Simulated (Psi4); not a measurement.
# C2H5Br (bromoethane) at B3LYP/6-31G(d) (spherical functions)

What is the vertical ionisation energy of C2H5Br (bromoethane) at B3LYP/6-31G* (spherical functions)? 

The calculation is run with Psi4 1.11.

1 further run of the same task is left out (set aside as unsound or not needed).

**What was measured.**

NIST CCCBDB quotes, for the gas: dipole moment 2.03 D.

How close the calculation comes is told below.

### Step 1. Starting point

C2H5Br has 8 atoms, charge 0, and is taken as a singlet. As SMILES, `CCBr`. Geometry: relaxed at PBE0-D4/def2-TZVP.

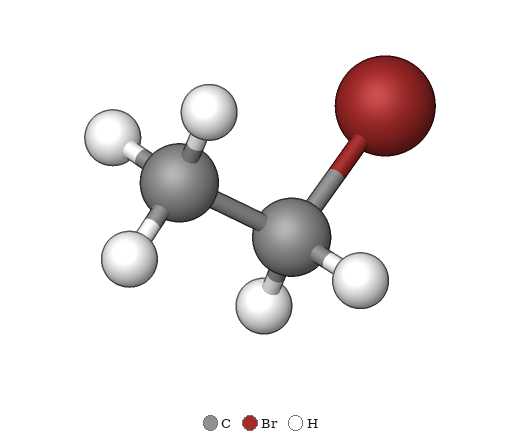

Viewed from a chosen angle; carbon grey, bromine red, hydrogen white.

### Step 2. Energy and forces at B3LYP/6-31G(d) (spherical functions)

c2h5br.xyz reads:

```xyz
8
C2H5Br
C     -0.429100     0.590100    -0.328800
C      0.243000    -0.639200     0.222500
Br     1.994500    -0.223400     0.972400
H     -1.406200     0.316400    -0.739300
H      0.162900     1.040400    -1.126700
H     -0.582800     1.339300     0.449000
H      0.428800    -1.390300    -0.542500
H     -0.318900    -1.090600     1.037600
```

job.py reads:

```python
import psi4

psi4.set_memory('1600 MB')
psi4.set_num_threads(1)
psi4.core.set_output_file('psi4.out', False)

with open('c2h5br.xyz') as f:
    atoms = ''.join(f.readlines()[2:])
molecule = psi4.geometry('0 1\n' + atoms + 'symmetry c1\nno_reorient\nno_com')

psi4.set_options({
    'reference': 'rks',
    'puream': True,
    'e_convergence': 1e-09,
    'd_convergence': 1e-08,
    'scf_type': 'pk',
    'dft_radial_points': 99,
    'dft_spherical_points': 590,
})

e = psi4.gradient('b3lyp/6-31G*')
print('gradient / Eh bohr^-1')
print(e.np.round(6))
```

On the command line:

```
python job.py
```

psi4.out:

```text
[...]
  Running in c1 symmetry.
[...]
  Nuclear repulsion =  164.590838582925386
[...]
  Multiplicity = 1
[...]
  Nalpha       = 26
  Nbeta        = 26
[...]
    Number of basis functions: 70
[...]
   @RKS iter   1: -2652.66728583632084   -1.44329e+00   2.18555e-02 ADIIS/DIIS
[...]
   @RKS iter  11: -2653.10221866867505   -7.27596e-12   2.90457e-09 DIIS
[...]
    Orbital Energies [Eh]
    ---------------------
    Doubly Occupied:
       1A   -482.801987     2A    -62.497636     3A    -56.316908
       4A    -56.313335     5A    -56.313323     6A    -10.236881
       7A    -10.186123     8A     -8.694480     9A     -6.524202
      10A     -6.511698    11A     -6.511621    12A     -2.618207
      13A     -2.614645    14A     -2.614582    15A     -2.604694
      16A     -2.604694    17A     -0.822835    18A     -0.731968
      19A     -0.620783    20A     -0.477340    21A     -0.446754
      22A     -0.407820    23A     -0.377031    24A     -0.355386
      25A     -0.274810    26A     -0.273746
[...]
  @RKS Final Energy: -2653.10221866867505
   => Energetics <=
    Nuclear Repulsion Energy =            164.5908385829253859
    One-Electron Energy =               -4014.9685941044440369
    Two-Electron Energy =                1281.0109163550398534
    DFT Exchange-Correlation Energy =     -83.7353795021957126
    Empirical Dispersion Energy =           0.0000000000000000
    VV10 Nonlocal Energy =                  0.0000000000000000
    Total Energy =                      -2653.1022186686745954
[...]
 Multipole Moments:
 ------------------------------------------------------------------------------------
     Multipole            Electronic (a.u.)      Nuclear  (a.u.)        Total (a.u.)
 ------------------------------------------------------------------------------------
 L = 1.  Multiply by 2.5417464519 to convert [e a0] to [Debye]
 Dipole X            :       -127.3604492          126.5638403           -0.7966089
 Dipole Y            :         14.8096245          -14.9258128           -0.1161883
 Dipole Z            :        -61.7224561           61.3675331           -0.3549229
 Magnitude           :                                                    0.8798044
[...]
  -Total Gradient:
     Atom            X                  Y                   Z
    ------   -----------------  -----------------  -----------------
       1        0.002723342355    -0.003640858735     0.001964565983
       2        0.004499982758     0.005806098636     0.001046831172
       3       -0.011079904809    -0.002187427243    -0.004830041709
       4        0.002126762627     0.000348006330     0.000939671466
       5       -0.000893747554    -0.001163402053     0.001705858278
       6        0.000541387570    -0.001738176008    -0.001316476149
       7        0.000514223023     0.001500841272     0.001356496015
       8        0.001569570998     0.001074588937    -0.000866077384
[...]
```

On the terminal:

```text
gradient / Eh bohr^-1
[[ 0.002723 -0.003641  0.001965]
 [ 0.0045    0.005806  0.001047]
 [-0.01108  -0.002187 -0.00483 ]
 [ 0.002127  0.000348  0.00094 ]
 [-0.000894 -0.001163  0.001706]
 [ 0.000541 -0.001738 -0.001316]
 [ 0.000514  0.001501  0.001356]
 [ 0.00157   0.001075 -0.000866]]
```

Run time: 15 s. Hardware: 1 thread of Intel Xeon Platinum 8488C (Sapphire Rapids), shared host; peak memory 0.98 GiB.

### Step 3. The doublet cation

job.inp reads:

```
memory 1.6 GB

molecule {
  1 2
  C     -0.429100     0.590100    -0.328800
  C      0.243000    -0.639200     0.222500
  Br     1.994500    -0.223400     0.972400
  H     -1.406200     0.316400    -0.739300
  H      0.162900     1.040400    -1.126700
  H     -0.582800     1.339300     0.449000
  H      0.428800    -1.390300    -0.542500
  H     -0.318900    -1.090600     1.037600
  units angstrom
  symmetry c1
}

set {
  basis                6-31G*
  reference            uks
  puream               true
  e_convergence        1e-09
  d_convergence        1e-08
  scf_type             pk
  dft_radial_points    99
  dft_spherical_points 590
  maxiter              200
}

result, w = gradient('b3lyp', return_wfn=True)
oeprop(w, 'QUADRUPOLE', 'DIPOLE', 'MULLIKEN_CHARGES', title='B3LYP')
print_variables()
```

On the command line:

```
psi4 -n 1 job.inp job.out
```

job.out:

```text
[...]
  Running in c1 symmetry.
[...]
  Nuclear repulsion =  164.590838582925386
[...]
  Multiplicity = 2
[...]
  Nalpha       = 26
  Nbeta        = 25
[...]
    Number of basis functions: 70
[...]
   @UKS iter   1: -2652.36918852861254   -1.14519e+00   2.06660e-02 ADIIS/DIIS
[...]
   @UKS iter  22: -2652.72222617709212   -2.77396e-10   5.11850e-09 DIIS
[...]
   @S^2 Observed:                7.520380074E-01
[...]
    Orbital Energies [Eh]
    ---------------------
    Alpha Occupied:
       1A   -483.143404     2A    -62.836891     3A    -56.658133
       4A    -56.654370     5A    -56.650916     6A    -10.482939
       7A    -10.378998     8A     -9.034040     9A     -6.865517
      10A     -6.856605    11A     -6.844613    12A     -2.959847
      13A     -2.958962    14A     -2.949516    15A     -2.943594
      16A     -2.941856    17A     -1.116883    18A     -0.981380
      19A     -0.848547    20A     -0.718156    21A     -0.685782
      22A     -0.635649    23A     -0.614321    24A     -0.583759
      25A     -0.573737    26A     -0.561750
    Alpha Virtual:
[...]
  @UKS Final Energy: -2652.72222617709212
   => Energetics <=
    Nuclear Repulsion Energy =            164.5908385829253859
    One-Electron Energy =               -3999.6950416348781800
    Two-Electron Energy =                1265.8524605723687273
    DFT Exchange-Correlation Energy =     -83.4704836975078166
    Empirical Dispersion Energy =           0.0000000000000000
    VV10 Nonlocal Energy =                  0.0000000000000000
    Total Energy =                      -2652.7222261770921250
[...]
  -Total Gradient:
     Atom            X                  Y                   Z
    ------   -----------------  -----------------  -----------------
       1       -0.002136515902    -0.004302662105    -0.000142028022
       2        0.013866823846    -0.020125519884     0.010162493507
       3       -0.008289638193     0.004387683593    -0.004722687742
       4        0.000621419179     0.002668420874    -0.000202346036
       5        0.000507542750    -0.001687242863     0.003087118701
       6        0.002384456830    -0.002419485932    -0.000931479659
       7       -0.006142512701     0.011804822291     0.002013312185
       8       -0.000809851783     0.009673543951    -0.009263484667
[...]
 Multipole Moments:
 ------------------------------------------------------------------------------------
     Multipole            Electronic (a.u.)      Nuclear  (a.u.)        Total (a.u.)
 ------------------------------------------------------------------------------------
 L = 1.  Multiply by 2.5417464519 to convert [e a0] to [Debye]
 Dipole X            :         12.1749757          -13.1011486           -0.9261729
 Dipole Y            :         -1.7229862            1.4606994           -0.2622867
 Dipole Z            :          6.0876517           -6.4766442           -0.3889925
 Magnitude           :                                                    1.0382224
 L = 2.  Multiply by 1.3450342976 to convert [e a0^2] to [Debye ang]
 Quadrupole XX       :       -221.6872966          207.0569158          -14.6303808
 Quadrupole XY       :         33.4668633          -33.1419339            0.3249294
[...]
  Mulliken Charges: (a.u.)
   Center  Symbol    Alpha    Beta     Spin     Total
       1     C     3.24081  3.24040  0.00041 -0.48120
       2     C     3.21146  3.20687  0.00459 -0.41833
       3    BR    17.64623 16.76116  0.88506  0.59261
       4     H     0.37569  0.37767 -0.00198  0.24665
       5     H     0.39149  0.38212  0.00937  0.22639
       6     H     0.39154  0.38213  0.00940  0.22633
       7     H     0.37148  0.32466  0.04682  0.30385
       8     H     0.37131  0.32499  0.04632  0.30369
   Total alpha = 26.00000, Total beta = 25.00000, Total charge =  1.00000
[...]
```

Wall time 32 s (1 thread of Intel Xeon Platinum 8488C (Sapphire Rapids), shared host); peak memory 0.98 GiB.

### Step 4. Summary of results

Level: B3LYP/6-31G* (spherical functions).

| quantity | value |
| --- | --- |
| singlet C2H5Br: total energy | -2653.10222 Eh |
| singlet C2H5Br: dipole moment | 2.24 D |
| singlet C2H5Br: HOMO energy | -7.45 eV |
| singlet C2H5Br: LUMO energy | 0.12 eV |
| singlet C2H5Br: HOMO–LUMO gap | 7.56 eV |
| singlet C2H5Br: largest force on an atom | 0.632 eV/Å |
| doublet cation: total energy | -2652.72223 Eh |
| doublet cation: HOMO energy (highest over α and β) | -14.99 eV |
| doublet cation: LUMO energy (lowest over α and β) | -13.18 eV |
| doublet cation: ⟨S²⟩ | 0.752 |
| doublet cation: largest force on an atom | 1.361 eV/Å |
| vertical ionisation energy (to the doublet cation) | 10.340 eV |

The vertical ionisation energy comes to 10.34 eV (998 kJ/mol). The largest force (singlet C2H5Br) is 0.63 eV/Å: the shape isn't a stationary point for this species at this level. −ε(HOMO) before ionisation, 7.45 eV, is 2.89 eV below this ionisation energy. At B3LYP/6-31G*: The measured dipole moment is 2.03 D (NIST CCCBDB); the computed value is 0.21 D (10 %) too high. Mulliken charges (doublet cation) run from -0.48 on C1 to +0.59 on Br3; they depend strongly on the basis.
